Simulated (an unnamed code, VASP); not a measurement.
**CdTe in two plane-wave programs**

Wanted: the spread between two codes on one cell, functional and k mesh.

Program: the unnamed code. Level of theory: plane waves, with VASP 6.6.1 beside it; G0W0 gap at PBE. Results are calculated unless marked as measured.

### Step 1. The starting structure

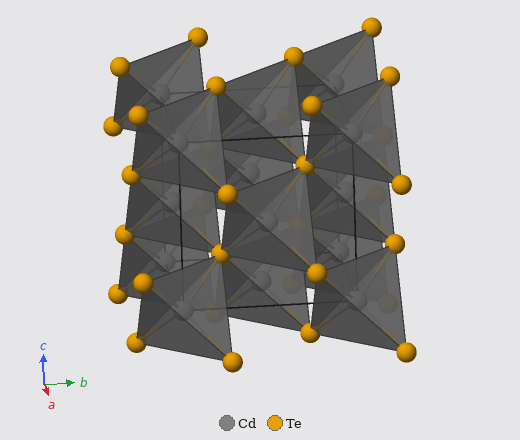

Start, viewed slightly off an axis; cadmium grey, tellurium orange. This picture shows the conventional cell, with its axes. Some periodic images of atoms are drawn too.

Structure file:

```cif
data_structure
_symmetry_space_group_name_H-M 'P 1'
_symmetry_Int_Tables_number 1
_cell_length_a 4.5821
_cell_length_b 4.5821
_cell_length_c 4.5821
_cell_angle_alpha 60.000
_cell_angle_beta 60.000
_cell_angle_gamma 60.000
_cell_volume 68.02
loop_
_atom_site_label
_atom_site_type_symbol
_atom_site_fract_x
_atom_site_fract_y
_atom_site_fract_z
_atom_site_occupancy
Cd1 Cd 0.00000 0.00000 0.00000 1
Te2 Te 0.25000 0.25000 0.25000 1
```

### Step 2. VASP: G0W0 gap, PBE

Quasiparticle shifts depend on high empty states and on the cores, so they are the hardest test of two PAW sets.

Lines of VASP's logs that name or quote its potential files are left out.

File INCAR:

```
SYSTEM = CdTe
PREC = Accurate
ENCUT = 300
ISMEAR = 0
SIGMA = 0.01
LREAL = .FALSE.
GGA = PE
NBANDS = 208
ALGO = EVGW0
NELMGW = 1
ENCUTGW = 120
NOMEGA = 48
PRECFOCK = Fast
NBANDSGW = 24
LWAVE = .FALSE.
LCHARG = .FALSE.
```

File POSCAR:

```
CdTe
1.0
    0.0000000000      3.2400000000      3.2400000000
    3.2400000000      0.0000000000      3.2400000000
    3.2400000000      3.2400000000      0.0000000000
Cd Te
1 1
Direct
    0.0000000000      0.0000000000      0.0000000000
    0.2500000000      0.2500000000      0.2500000000
```

File KPOINTS:

```
Automatic mesh
0
Gamma
4 4 4
0 0 0
```

PAW data sets: Cd_GW and Te_GW (PBE family, release 64).

Run with:

```sh
$ mpirun -np 8 vasp_std
```

Numbers of over 12 decimals in the logs are rounded to 6 here.

The program printed:

```text
[banner, memory and clock lines left out]
running    8 mpi-ranks, on    1 nodes
 distrk:  each k-point on    8 cores,    1 groups
 distr:  one band on    1 cores,    8 groups

 POSCAR found type information on POSCAR CdTe
 POSCAR found :  2 types and       2 ions
|                                                                             |
|           W    W    AA    RRRRR   N    N  II  N    N   GGGG   !!!           |
|           W    W   A  A   R    R  NN   N  II  NN   N  G    G  !!!           |
|           W    W  A    A  R    R  N N  N  II  N N  N  G       !!!           |
|           W WW W  AAAAAA  RRRRR   N  N N  II  N  N N  G  GGG   !            |
|           WW  WW  A    A  R   R   N   NN  II  N   NN  G    G                |
|           W    W  A    A  R    R  N    N  II  N    N   GGGG   !!!           |
|                                                                             |
|     For optimal performance we recommend to set                             |
|       NCORE = 2 up to number-of-cores-per-socket                            |
|     NCORE specifies how many cores store one orbital (NPAR=cpu/NCORE).      |
|     This setting can greatly improve the performance of VASP for DFT.       |
|     The default, NCORE=1 might be grossly inefficient on modern             |
|     multi-core architectures or massively parallel machines. Do your        |
|     Unfortunately you need to use the default for GW and RPA                |
|     calculations (for HF NCORE is supported but not extensively tested      |
|     yet).                                                                   |
|                                                                             |

|                                                                             |
|           W    W    AA    RRRRR   N    N  II  N    N   GGGG   !!!           |
|           W    W   A  A   R    R  NN   N  II  NN   N  G    G  !!!           |
|           W    W  A    A  R    R  N N  N  II  N N  N  G       !!!           |
|           W WW W  AAAAAA  RRRRR   N  N N  II  N  N N  G  GGG   !            |
|           WW  WW  A    A  R   R   N   NN  II  N   NN  G    G                |
|           W    W  A    A  R    R  N    N  II  N    N   GGGG   !!!           |
|                                                                             |
|     The default for ENCUTGWSOFT is different in this version of VASP.       |
|     please manually set ENCUTGWSOFT =120 in the INCAR file.                 |
|                                                                             |

 LDA part: xc-table for (Slater+PW92), standard interpolation
 found WAVECAR, reading the header
 POSCAR, INCAR and KPOINTS ok, starting setup
 FFT: planning ... GRIDC
 FFT: planning ... GRID_SOFT
 FFT: planning ... GRID
 reading WAVECAR
 the WAVECAR file was read successfully
 initial charge from wavefunction

 The Fermi energy was updated, please check that it is located mid-gap
 values below the HOMO (VB) or above the LUMO (CB) will cause erroneous energies
 E-fermi :   3.7233

 calculate exact exchange contribution
 the WAVEDER file was read successfully
energies w=
    0.000    0.000    0.323    0.000    0.645    0.000    0.964    0.000
    1.280    0.000    1.590    0.000    1.896    0.000    2.196    0.000
    2.491    0.000    2.780    0.000    3.063    0.000    3.342    0.000
    3.618    0.000    3.890    0.000    4.159    0.000    4.428    0.000
    4.696    0.000    4.965    0.000    5.236    0.000    5.510    0.000
    5.789    0.000    6.075    0.000    6.369    0.000    6.672    0.000
    6.989    0.000    7.319    0.000    7.669    0.000    8.039    0.000
    8.436    0.000    8.862    0.000    9.326    0.000    9.834    0.000
   10.396    0.000   11.024    0.000   11.733    0.000   12.545    0.000
   13.485    0.000   14.592    0.000   15.916    0.000   17.534    0.000
   19.559    0.000   22.167    0.000   25.654    0.000   30.550    0.000
   37.906    0.000   50.167    0.000   74.577    0.000  146.418    0.000
 responsefunction array rank=     216
 LDA part: xc-table for (Slater+PW92), standard interpolation

 allocating   6 responsefunctions rank=   216
 shmem allocating  48 responsefunctions rank=   216
 response function shared by NCSHMEM nodes    1
 Doing            6  frequencies on each core in blocks of           48
NQ=   1    0.0000    0.0000    0.0000,
|.........|.........|.........|.........|.........|.........|.........|.........
 performed        309000 updates of chi_q(r,r)
 total number of BLAS operations         81.02 Gflops
NQ=   2    0.2500    0.0000    0.0000,
|.........|.........|.........|.........|.........|.........|.........|.........
 performed        897000 updates of chi_q(r,r)
 total number of BLAS operations        267.51 Gflops
NQ=   3    0.5000    0.0000    0.0000,
|.........|.........|.........|.........|.........|.........|.........|.........
 performed       1405000 updates of chi_q(r,r)
 total number of BLAS operations        447.02 Gflops
NQ=   4    0.2500    0.2500    0.0000,
|.........|.........|.........|.........|.........|.........|.........|.........
 performed       1993000 updates of chi_q(r,r)
 total number of BLAS operations        639.18 Gflops
NQ=   5    0.5000    0.2500    0.0000,
|.........|.........|.........|.........|.........|.........|.........|.........
 performed       2801000 updates of chi_q(r,r)
 total number of BLAS operations        908.29 Gflops
NQ=   6   -0.2500    0.2500    0.0000,
|.........|.........|.........|.........|.........|.........|.........|.........
 performed       3529000 updates of chi_q(r,r)
 total number of BLAS operations       1132.16 Gflops
NQ=   7    0.5000    0.5000    0.0000,
|.........|.........|.........|.........|.........|.........|.........|.........
 performed       3977000 updates of chi_q(r,r)
 total number of BLAS operations       1284.56 Gflops
NQ=   8   -0.2500    0.5000    0.2500,
|.........|.........|.........|.........|.........|.........|.........|.........
 performed       4545000 updates of chi_q(r,r)
 total number of BLAS operations       1481.39 Gflops
 resolving degeneracies of screened two electron integrals

 calculate QP shifts <psi_nk| G(iteration)W_0 |psi_nk>: iteration 1
 entering main loop
```

Parts of OUTCAR (step 2):

```text
ion  position               nearest neighbor table
   1  0.000  0.000  0.000-   2 2.81   2 2.81   2 2.81   2 2.81
   2  0.250  0.250  0.250-   1 2.81   1 2.81   1 2.81   1 2.81

  LATTYP: Found a face centered cubic cell.
 ALAT       =     6.4800000000

 Subroutine GETGRP returns: Found 24 space group operations
 (whereof 24 operations were pure point group operations)

The static configuration has the point symmetry T_d .

 Found      8 irreducible k-points:

   k-points           NKPTS =      8   k-points in BZ     NKDIM =     64   number of bands    NBANDS=    208

   dimension x,y,z NGX =    28 NGY =   28 NGZ =   28
   dimension x,y,z NGXF=    56 NGYF=   56 NGZF=   56

   ENCUT  =  300.0 eV  22.05 Ry    4.70 a.u.   6.47  6.47  6.47*2*pi/ulx,y,z

   NELECT =      18.0000    total number of electrons

  energy-cutoff  :      300.00
  volume of cell :       68.02
      direct lattice vectors                 reciprocal lattice vectors
     0.000000000  3.240000000  3.240000000    -0.154320988  0.154320988  0.154320988
     3.240000000  0.000000000  3.240000000     0.154320988 -0.154320988  0.154320988
     3.240000000  3.240000000  0.000000000     0.154320988  0.154320988 -0.154320988

 k-points in reciprocal lattice and weights: Automatic mesh
   0.00000000  0.00000000  0.00000000       0.016
   0.25000000  0.00000000  0.00000000       0.125
   0.50000000  0.00000000  0.00000000       0.062
   0.25000000  0.25000000  0.00000000       0.094
   0.50000000  0.25000000  0.00000000       0.375
  -0.25000000  0.25000000  0.00000000       0.188
   0.50000000  0.50000000  0.00000000       0.047
  -0.25000000  0.50000000  0.25000000       0.094

 E-fermi :   3.7233

 QP shifts <psi_nk| G(iteration)W_0 |psi_nk>: iteration 1
 for sc-GW calculations column KS-energies equals QP-energies in previous step
 and V_xc(KS)=  KS-energies - (<T + V_ion + V_H > + <T+V_H+V_ion>^1  + <V_x>^1)
 k-point   1 :       0.0000    0.0000    0.0000
  band No.  KS-energies  QP-energies   sigma(KS)   V_xc(KS)     V^pw_x(r,r')   Z            occupation Imag(sigma)
    ...
      6      -4.6964      -6.4635     -18.0686     -15.4981     -23.1852       0.6874       2.0000       0.2279
      7       3.3478       2.7530     -12.0971     -11.2990     -13.3291       0.7452       2.0000       0.0648
      8       3.3478       2.7530     -12.0971     -11.2990     -13.3291       0.7452       2.0000       0.0648
      9       3.3478       2.7530     -12.0971     -11.2990     -13.3291       0.7452       2.0000       0.0648
     10       4.0988       4.2168      -9.5143      -9.6705      -5.7442       0.7556       0.0000      -0.1983
     11       7.9379       7.9936      -8.8156      -8.8900      -4.6466       0.7491       0.0000      -0.0918
     12       7.9379       7.9936      -8.8156      -8.8900      -4.6466       0.7491       0.0000      -0.0918
     13       7.9379       7.9936      -8.8156      -8.8900      -4.6466       0.7491       0.0000      -0.0918
    ...

 k-point   2 :       0.2500    0.0000    0.0000
  band No.  KS-energies  QP-energies   sigma(KS)   V_xc(KS)     V^pw_x(r,r')   Z            occupation Imag(sigma)
    ...
      6      -4.6965      -6.4597     -18.0664     -15.4982     -23.1877       0.6866       2.0000       0.2284
      7       0.6123      -0.0550     -11.2835     -10.3510     -13.0449       0.7156       2.0000       0.0435
      8       2.9171       2.2963     -11.8477     -11.0098     -13.1603       0.7409       2.0000       0.0629
      9       2.9171       2.2963     -11.8477     -11.0098     -13.1603       0.7409       2.0000       0.0629
     10       5.3185       5.4026      -9.4456      -9.5567      -5.5876       0.7570       0.0000      -0.1371
     11       8.4905       8.5582      -8.8478      -8.9387      -4.5514       0.7448       0.0000      -0.0977
     12       8.4905       8.5582      -8.8478      -8.9387      -4.5514       0.7448       0.0000      -0.0977
     13       8.7020       8.7173      -8.8242      -8.8449      -4.4971       0.7400       0.0000      -0.1192
    ...

 k-point   3 :       0.5000    0.0000    0.0000
  band No.  KS-energies  QP-energies   sigma(KS)   V_xc(KS)     V^pw_x(r,r')   Z            occupation Imag(sigma)
    ...
      6      -4.3395      -5.9295     -17.4773     -15.1712     -22.5117       0.6895       2.0000       0.2523
      7      -1.0912      -1.8087     -10.6226      -9.5863     -13.1490       0.6924       2.0000       0.1394
      8       2.5693       1.9277     -11.6942     -10.8231     -13.1096       0.7365       2.0000       0.0636
      9       2.5693       1.9277     -11.6942     -10.8231     -13.1096       0.7365       2.0000       0.0636
     10       5.1468       5.1987      -9.2532      -9.3216      -5.4001       0.7597       0.0000      -0.1322
     11       8.5322       8.5568      -8.5575      -8.5904      -4.3141       0.7456       0.0000      -0.0966
     12       8.5322       8.5568      -8.5575      -8.5904      -4.3141       0.7456       0.0000      -0.0966
     13      10.4038      10.2070      -7.3666      -7.0981      -2.6974       0.7332       0.0000      -0.1680
    ...

 k-point   4 :       0.2500    0.2500    0.0000
  band No.  KS-energies  QP-energies   sigma(KS)   V_xc(KS)     V^pw_x(r,r')   Z            occupation Imag(sigma)
    ...
      6      -4.6659      -6.3637     -17.7336     -15.2624     -22.8386       0.6870       2.0000       0.2459
      7       0.6710       0.0212     -11.5997     -10.6944     -13.2804       0.7177       2.0000       0.0291
      8       2.2570       1.6026     -11.4440     -10.5493     -12.9066       0.7314       2.0000       0.0634
      9       2.2570       1.6026     -11.4440     -10.5493     -12.9066       0.7314       2.0000       0.0634
     10       6.2720       6.3440      -9.6924      -9.7885      -5.6849       0.7489       0.0000      -0.0969
     11       6.6703       6.6199      -8.1872      -8.1208      -4.3361       0.7582       0.0000      -0.1163
     12       9.8140       9.9232      -9.2225      -9.3722      -4.5860       0.7301       0.0000      -0.1341
     13       9.8140       9.9232      -9.2225      -9.3722      -4.5860       0.7301       0.0000      -0.1341
    ...

[... 4 further parts left out ...]
```

[end of part 1 of 2]

[Lines on the potential files, build, host, timing and source positions are cut from VASP's logs without a mark.]

[Logs are printed without paths, hosts, clocks, repeated set-up lines and the standing remarks that a program may print on its own settings, such as how far it seeks lower states.]

[Hosts, paths, dates, database ids (printed as entryN), source tags and the programs' standing remarks are cut or masked in the printed files.]
